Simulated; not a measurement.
# VOs: single-point calculation

- system: VOs (P-6m2, 2 atoms in the cell)
- method: DFT, PBE, PAW with the program's default frozen-core files, scalar-relativistic, spin-polarised

The structure derives from a Materials Project entry. It belongs to a series of runs on one base structure; here: free moments from the typed start, PAW files. Figures and captions count atoms from 1; the log counts them from 0 in places.

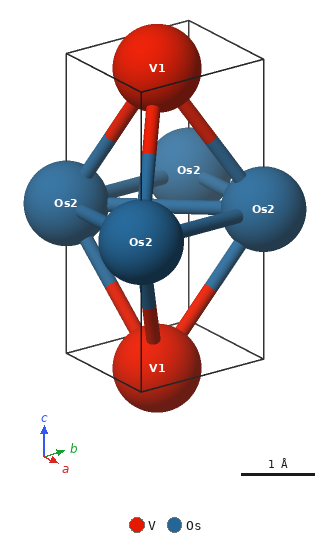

*The structure as given in the input (ball-and-stick view of the cell of the calculation, seen slightly off an axis; atoms are numbered from 1 in the order of the input). An atom can appear more than once, as a periodic image.*

Near neighbours in the periodic cell (some may lie outside the picture): V has 6 Os at 2.66 Å and 6 V at 2.76 Å; Os has 6 Os at 2.76 Å and 6 V at 2.66 Å.

Key numbers

- outcome: converged
- space group (tolerance 0.01 Å): P-6m2 (187)
- electrons treated: 29
- free energy: −14296.9755 eV
- Fermi energy: 20.681 eV
- net moment of the cell: 0.47 μB
- integrated absolute moment: 0.51 μB
- pressure: −1.09 GPa
- largest force (length of the vector): under 0.001 eV/Å
- hardware: 2 threads of Arm Neoverse V2, 24 GiB of memory available, shared host
- wall time: 11 s (CPU time 21 s)
- peak memory: 0.4 GiB

Notes

Spin–orbit coupling is left out, which matters for Os.

Input
```yaml
crystal:
  lattice:
    - [2.763412006, 0.0, 0.0]
    - [-1.381706003, 2.3931849983, 0.0]
    - [0.0, 0.0, 4.258021]
  atoms:
    - { symbol: V, position: [0.6666666667, 0.3333333333, 0.0], spin: 2.0 }
    - { symbol: Os, position: [0.0, 0.0, 0.5] }
magnetization:
  spin_polarized: true
kpoints:
  mp_grid: { grid: [15, 15, 6] }
scf:
  occupations: { method: fermi_dirac, width: 0.08 }
  lower_state_search: "off"
hamiltonian:
  xc: pbe
  pseudopotentials: { kind: paw }
output:
  forces: true
  stress: true
  eigenvalues: true
```

Launched with:
```bash
dft run input.yaml --threads 2 --pin off --max-ram 5120MiB --backend cpu --events-out ev --progress --plain --runs-dir out
```

The program's output
```
Engine: dft, aarch64-unknown-linux-gnu
Pseudopotentials: kind: paw
Pseudopotential: V, paw, valence charge 13, recommended cutoff 420 eV (normal), V.paw
Pseudopotential: Os, paw, valence charge 16, recommended cutoff 420 eV (normal), Os.paw
Functional definition: PBE
  parameter kappa = 0.804
  parameter beta = 0.06672455060314922
  exchange = pbe_x(kappa = kappa, mu = beta*pi^2/3)
  correlation = pbe_c(beta = beta)
Crystal: 2 atoms, lattice volume = 28.160 Å³
Basis set: ecut = 420 eV, 561 PW (Γ), exchange–correlation on 40×40×60 points (8 copies of the dense FFT grid, shifted against one another)
Bands: 20, of which v1, the nominal top of the filled ones, is band 15 counted from 1 (14 counted from 0)
Symmetry: 12 space group operations
Space group: P-6m2 (ITA 187), of the structure as read, at distance tolerance 3.0e-5 Å
Magnetic group: BNS 187.209 (UNI 1439), of the structure as read, at distance tolerance 3.0e-5 Å
k-points: 108 of 1350 (time reversal used)
Non-local potential: V, projectors of the file, l = 0: 3, l = 1: 2, l = 2: 3, l = 3: 1
Non-local potential: Os, projectors of the file, l = 0: 3, l = 1: 2, l = 2: 2, l = 3: 1
PAW form: soft (Blöchl's): semilocal exchange-correlation on the pseudo side does not see the compensation charge
PAW one-centre angular grid: V, 590 points (default); XC on 64 Gauss nodes
PAW one-centre angular grid: Os, 590 points (default); XC on 64 Gauss nodes
Initial density: superposition of atomic densities (chi_scale 0.1, normalization cell)
Starting moments: Σ|m| = 2 μB on 1 of 2 sites
Initial wavefunctions: pseudopotential atomic-orbital guess
Functional: x = pbe(κ = 0.804, μ = 0.2195149727645171), c = pbe(β = 0.06672455060314922)
SCF iter   1: F=—  HF=-14297.131491 eV  |F-HF|=—  |Δ(HF+E_count)|=         —  Δρ=7.15e-2 (↑7.15e-2 ↓5.05e-2)  dr2=1.47e0  dr2_m=7.17e-1  M=1.324 μB ∫|m|=1.448 μB  β_m=0.30  ethr=3.10e-3  ⟨swp⟩=4.5  Hψ=16529  notcnv=0
preconditioner: auto → none  [metal: Δε(μ)=0.006 eV  Ē_g=5.867 eV  σ=0.080 eV  W_gap=0.02  n_scr=8 (ndim 8)  ℏωp=25.2 eV  f_vac=0.000  D(μ)=2.20/eV (n_scr^D=22)  sad-step TF]
SCF iter   2: F=—  HF=-14296.987620 eV  |F-HF|=—  |Δ(HF+E_count)|=   1.44e-1  Δρ=5.44e-2 (↑5.44e-2 ↓3.53e-2)  dr2=5.53e-1  dr2_m=4.20e-1  M=1.256 μB ∫|m|=1.394 μB  β_m=0.30  ethr=3.10e-3  ⟨swp⟩=2.0  Hψ=7003  notcnv=0  defer=27
SCF iter   3: F=—  HF=-14296.978597 eV  |F-HF|=—  |Δ(HF+E_count)|=   9.02e-3  Δρ=4.64e-2 (↑1.78e-2 ↓4.64e-2)  dr2=1.45e0  dr2_m=1.51e-1  M=1.277 μB ∫|m|=1.425 μB  β_m=0.30  ethr=1.91e-3  ⟨swp⟩=2.3  Hψ=7638  notcnv=0  defer=27
SCF iter   4: F=—  HF=-14296.908758 eV  |F-HF|=—  |Δ(HF+E_count)|=   6.98e-2  Δρ=2.38e-2 (↑2.38e-2 ↓2.26e-2)  dr2=2.05e-2  dr2_m=1.34e-1  M=1.184 μB ∫|m|=1.341 μB  β_m=0.30  ethr=1.91e-3  ⟨swp⟩=2.0  Hψ=6610  notcnv=0  defer=25
SCF iter   5: F=—  HF=-14296.927276 eV  |F-HF|=—  |Δ(HF+E_count)|=   1.85e-2  Δρ=1.85e-2 (↑1.83e-2 ↓1.85e-2)  dr2=1.08e-3  dr2_m=8.72e-2  M=1.141 μB ∫|m|=1.296 μB  β_m=0.30  ethr=7.07e-5  ⟨swp⟩=2.4  Hψ=7326  notcnv=0  defer=21
SCF iter   6: F=—  HF=-14296.939341 eV  |F-HF|=—  |Δ(HF+E_count)|=   1.21e-2  Δρ=1.53e-2 (↑1.51e-2 ↓1.53e-2)  dr2=1.06e-4  dr2_m=5.95e-2  M=1.098 μB ∫|m|=1.252 μB  β_m=0.30  ethr=3.73e-6  ⟨swp⟩=2.2  Hψ=6960  notcnv=0  defer=21
SCF iter   7: F=—  HF=-14296.947338 eV  |F-HF|=—  |Δ(HF+E_count)|=   8.00e-3  Δρ=1.28e-2 (↑1.27e-2 ↓1.28e-2)  dr2=1.99e-5  dr2_m=4.18e-2  M=1.060 μB ∫|m|=1.210 μB  β_m=0.30  ethr=3.66e-7  ⟨swp⟩=2.2  Hψ=7582  notcnv=0  defer=21
SCF iter   8: F=—  HF=-14296.952845 eV  |F-HF|=—  |Δ(HF+E_count)|=   5.51e-3  Δρ=1.09e-2 (↑1.09e-2 ↓1.08e-2)  dr2=1.14e-5  dr2_m=3.03e-2  M=1.025 μB ∫|m|=1.172 μB  β_m=0.30  ethr=6.87e-8  ⟨swp⟩=2.7  Hψ=7659  notcnv=0  defer=21
SCF iter   9: F=—  HF=-14296.956862 eV  |F-HF|=—  |Δ(HF+E_count)|=   4.02e-3  Δρ=9.34e-3 (↑9.20e-3 ↓9.34e-3)  dr2=6.70e-6  dr2_m=2.22e-2  M=0.993 μB ∫|m|=1.136 μB  β_m=0.30  ethr=3.93e-8  ⟨swp⟩=2.7  Hψ=7815  notcnv=0  defer=21
SCF iter  10: F=—  HF=-14296.959897 eV  |F-HF|=—  |Δ(HF+E_count)|=   3.03e-3  Δρ=8.30e-3 (↑8.30e-3 ↓7.92e-3)  dr2=5.47e-5  dr2_m=1.70e-2  M=0.964 μB ∫|m|=1.102 μB  β_m=0.30  ethr=2.31e-8  ⟨swp⟩=2.8  Hψ=7806  notcnv=0  defer=21
SCF iter  11: F=—  HF=-14296.962255 eV  |F-HF|=—  |Δ(HF+E_count)|=   2.36e-3  Δρ=7.12e-3 (↑7.12e-3 ↓7.04e-3)  dr2=2.48e-6  dr2_m=1.29e-2  M=0.938 μB ∫|m|=1.071 μB  β_m=0.30  ethr=2.31e-8  ⟨swp⟩=2.7  Hψ=7725  notcnv=0  defer=21
Mixer restart at iter 11: flushing history
spin-set hold released at iteration 11 (site moments contracting): the magnetisation degrees of freedom join the quasi-Newton model from the next iteration; the mixer history was flushed
SCF iter  12: F=—  HF=-14296.964137 eV  |F-HF|=—  |Δ(HF+E_count)|=   1.88e-3  Δρ=6.28e-3 (↑6.27e-3 ↓6.28e-3)  dr2=1.15e-5  dr2_m=1.02e-2  M=0.914 μB ∫|m|=1.042 μB  β_m=0.29  ethr=8.57e-9  ⟨swp⟩=2.9  Hψ=7925  notcnv=0  defer=21
SCF iter  13: F=—  HF=-14296.970143 eV  |F-HF|=—  |Δ(HF+E_count)|=   6.01e-3  Δρ=6.09e-3 (↑6.09e-3 ↓2.50e-3)  dr2=1.21e-2  dr2_m=4.30e-3  M=0.824 μB ∫|m|=0.933 μB  β_m=0.37  ethr=8.57e-9  ⟨swp⟩=3.4  Hψ=9436  notcnv=0  defer=21
SCF iter  14: F=—  HF=-14296.972860 eV  |F-HF|=—  |Δ(HF+E_count)|=   2.72e-3  Δρ=1.65e-3 (↑1.00e-3 ↓1.65e-3)  dr2=5.48e-4  dr2_m=4.16e-4  M=0.709 μB ∫|m|=0.796 μB  β_m=0.53  ethr=8.57e-9  ⟨swp⟩=3.5  Hψ=9987  notcnv=0  defer=21
SCF iter  15: F=—  HF=-14296.973735 eV  |F-HF|=—  |Δ(HF+E_count)|=   8.75e-4  Δρ=1.19e-3 (↑8.66e-4 ↓1.19e-3)  dr2=9.16e-5  dr2_m=2.69e-4  M=0.675 μB ∫|m|=0.752 μB  β_m=0.77  ethr=8.57e-9  ⟨swp⟩=3.0  Hψ=9193  notcnv=0  defer=20
SCF iter  16: F=—  HF=-14296.975157 eV  |F-HF|=—  |Δ(HF+E_count)|=   1.42e-3  Δρ=5.97e-4 (↑4.07e-4 ↓5.97e-4)  dr2=2.94e-5  dr2_m=5.85e-5  M=0.574 μB ∫|m|=0.625 μB  β_m=0.87  ethr=8.57e-9  ⟨swp⟩=3.3  Hψ=9436  notcnv=0  defer=20
SCF iter  17: F=—  HF=-14296.975399 eV  |F-HF|=—  |Δ(HF+E_count)|=   2.42e-4  Δρ=3.84e-4 (↑3.84e-4 ↓3.33e-4)  dr2=2.80e-5  dr2_m=2.69e-5  M=0.533 μB ∫|m|=0.576 μB  β_m=0.94  ethr=8.57e-9  ⟨swp⟩=3.1  Hψ=9455  notcnv=0  defer=18
SCF iter  18: F=—  HF=-14296.975521 eV  |F-HF|=—  |Δ(HF+E_count)|=   1.21e-4  Δρ=1.94e-4 (↑1.18e-4 ↓1.94e-4)  dr2=7.48e-6  dr2_m=4.22e-6  M=0.487 μB ∫|m|=0.526 μB  β_m=0.97  ethr=8.57e-9  ⟨swp⟩=3.0  Hψ=9166  notcnv=0  defer=18
SCF iter  19: F=—  HF=-14296.975533 eV  |F-HF|=—  |Δ(HF+E_count)|=   1.18e-5  Δρ=6.89e-5 (↑6.89e-5 ↓6.79e-5)  dr2=2.32e-6  dr2_m=2.66e-7  M=0.471 μB ∫|m|=0.509 μB  β_m=0.85  ethr=8.57e-9  ⟨swp⟩=2.5  Hψ=7881  notcnv=0  defer=18
iter 20 did not close the SCF: its close was put off for a magnetic moment that had not settled (scf_convergence_deferred on its scf_iter line)
SCF iter  20: F=-14296.975532 eV  HF=-14296.975532 eV  |F-HF|=3.06e-8  |Δ(HF+E_count)|=   7.06e-7  Δρ=1.66e-5 (↑1.66e-5 ↓1.26e-5)  dr2=7.81e-8  dr2_m=4.76e-8  M=0.472 μB ∫|m|=0.511 μB  β_m=0.93  ethr=3.45e-10  ⟨swp⟩=2.7  Hψ=15189  notcnv=0
SCF iter  21: F=—  HF=-14296.975532 eV  |F-HF|=—  |Δ(HF+E_count)|=   4.53e-8  Δρ=9.15e-6 (↑9.15e-6 ↓7.30e-6)  dr2=1.43e-7  dr2_m=4.48e-9  M=0.473 μB ∫|m|=0.512 μB  β_m=0.78  ethr=2.69e-10  ⟨swp⟩=2.0  Hψ=6316  notcnv=0
iter 22 did not close the SCF: its close was put off for a magnetic moment that had not settled (scf_convergence_deferred on its scf_iter line)
SCF iter  22: F=-14296.975532 eV  HF=-14296.975532 eV  |F-HF|=2.69e-9  |Δ(HF+E_count)|=   3.17e-9  Δρ=2.90e-6 (↑2.90e-6 ↓2.13e-6)  dr2=3.79e-9  dr2_m=1.36e-9  M=0.472 μB ∫|m|=0.511 μB  β_m=0.89  ethr=2.69e-10  ⟨swp⟩=1.9  Hψ=11636  notcnv=0
SCF iter  23: F=-14296.975532 eV  HF=-14296.975532 eV  |F-HF|=8.11e-9  |Δ(HF+E_count)|=   3.89e-9  Δρ=2.11e-6 (↑2.11e-6 ↓2.11e-6)  dr2=8.55e-9  dr2_m=1.40e-10  M=0.472 μB ∫|m|=0.511 μB  ethr=1.31e-11  ⟨swp⟩=1.0  Hψ=11859  notcnv=0
SCF 1 converged in 23 iterations: F = -14296.975532 eV  dr2 = 8.55e-9
  greatest PAW one-centre occupation: 1.000 electrons in one spin orbital (limit 2), on the Os atom at site 1 (counted from 0), in its partial waves of l = 0
```

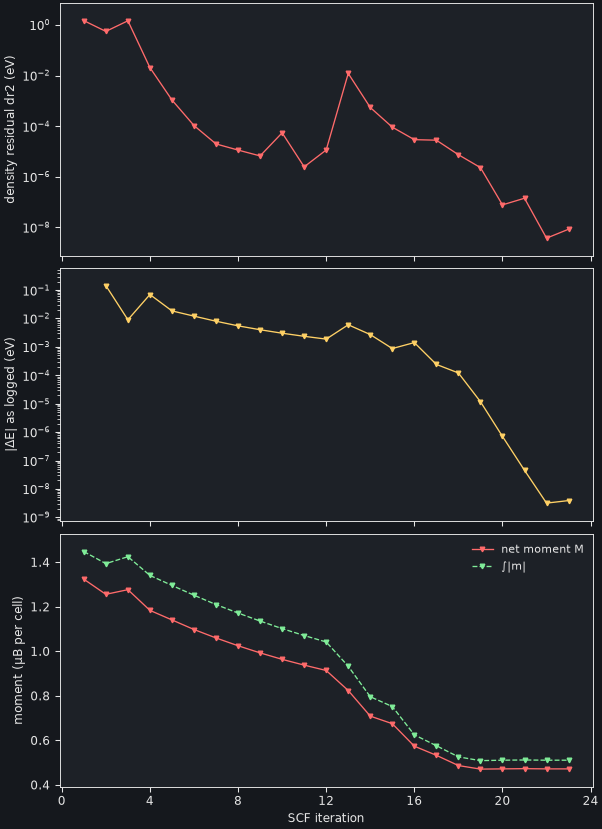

*Convergence of the self-consistent field: density residual dr2, size of the energy change and magnetic moment against the SCF iteration.*

The residual falls unevenly and jumps up by a factor of two or more 5 times on the way down. The net moment goes from 1.3 to 0.5 μB per cell.

```
SCF converged after 23 iterations
Magnetization: 0.4719 μB (14.7360 up, 14.2640 down)
Absolute magnetization: 0.5121 μB (∫|ρ↑−ρ↓|, with the PAW one-centre terms)
Spin contamination: 0.0156 ħ² per cell (⟨S²⟩ above its minimum at these occupations)
Per-site moments (μB) at R_I (Å): [(0.3975606947341786, 1.0974490737266047), (-0.011972314067834892, 1.0974490737266047)]
Free energy (F): -14296.975532 eV
Harris-Foulkes:  -14296.975532 eV  (|F-HF|=8.11e-9)
Internal energy: -14296.908009 eV  (E = F + TS)
E sigma→0 (E₀):  -14296.941770 eV
Entropy (-TS):   -0.067523 eV (-33.761 meV/atom)
Fermi energy:    20.680847 eV
--- Per-component energies (eV) ---
  E_band       = -234.880565
  E_kinetic    = 898.110973
  E_local      = -1751.373004  (includes V_loc(G=0)·N_el)
  E_nonlocal   = -47.475133
  E_hartree    = 761.047077
  E_xc         = -397.064406
  E_vxc        = -449.301925  (∫ρ·V_xc dr)
  E_paw        = -10124.347825  (= ΣΔE_a)
  E_vpaw       = -406.936029  (= ΣTr[D̂ρ^β])
  E_aug_tail   = 0.000175  (compensation charges beyond the density's cutoff)
  E_ewald      = -3635.805867
  E_smearing   = -0.067523  (= −TS)
  E_closure    = 0.000000  (closes the sum)
  Σ components = -14296.975532   (vs F -14296.975532, Δ=0.00e0)
--- Forces (eV/Å), atoms counted from 1 ---
  atom   1  V     -0.00000000    -0.00000000     0.00000000
  atom   2  Os     0.00000000    -0.00000000    -0.00000000
  max |Σ_I F_I| component: 3.70e-17 eV/Å
--- Stress (GPa, compression-positive) ---
       -0.921426      -0.000000      -0.000000
       -0.000000      -0.921426       0.000000
       -0.000000       0.000000      -1.416963
  P = ⅓ Tr σ = -1.0866 GPa (-10.866 kbar)
--- Band table (eV; the first three rows and the last of 216) ---
  k-point 0 ↑: bands = ["-65.1397", "-43.5382", "-24.5261", "-24.2986", "-24.2986", "-17.3320", "-17.1127", "-17.1127", "11.7184", "15.2425", "18.6292", "18.6292", "20.2643", "20.5499", "20.5499", "20.8393", "20.8393", "21.7219", "23.1685", "23.1685"]
  k-point 1 ↑: bands = ["-65.1397", "-43.5386", "-24.5187", "-24.2984", "-24.2984", "-17.3464", "-17.1130", "-17.1130", "11.9694", "15.3312", "18.5481", "18.5481", "19.9984", "20.2953", "20.2953", "20.9844", "21.2225", "21.2225", "23.1947", "23.1947"]
  k-point 2 ↑: bands = ["-65.1397", "-43.5395", "-24.5038", "-24.2980", "-24.2980", "-17.3751", "-17.1137", "-17.1137", "12.5707", "15.5316", "18.4280", "18.4280", "18.9269", "19.9614", "19.9614", "20.2187", "21.9246", "21.9246", "23.0874", "23.0874"]
  k-point 107 ↓: bands = ["-65.0902", "-43.0579", "-24.7867", "-24.7731", "-24.4243", "-17.0553", "-17.0411", "-16.9398", "16.8875", "17.1302", "17.5250", "17.6169", "17.9466", "20.0368", "21.1773", "21.5738", "23.1000", "23.4877", "27.9597", "29.0967"]
```

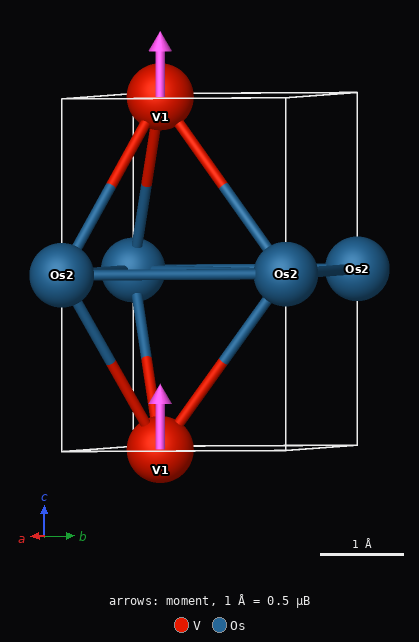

*Magnetic moments of the sites as pink arrows (ball-and-stick view of the cell of the calculation, seen at an oblique angle; atoms are numbered from 1 in the order of the input); small moments hardly show. The run is collinear, so the axis drawn is arbitrary.*

Site moments: V1 (0.40 μB). They are counted near the atoms and needn't add up to the moment of the cell.
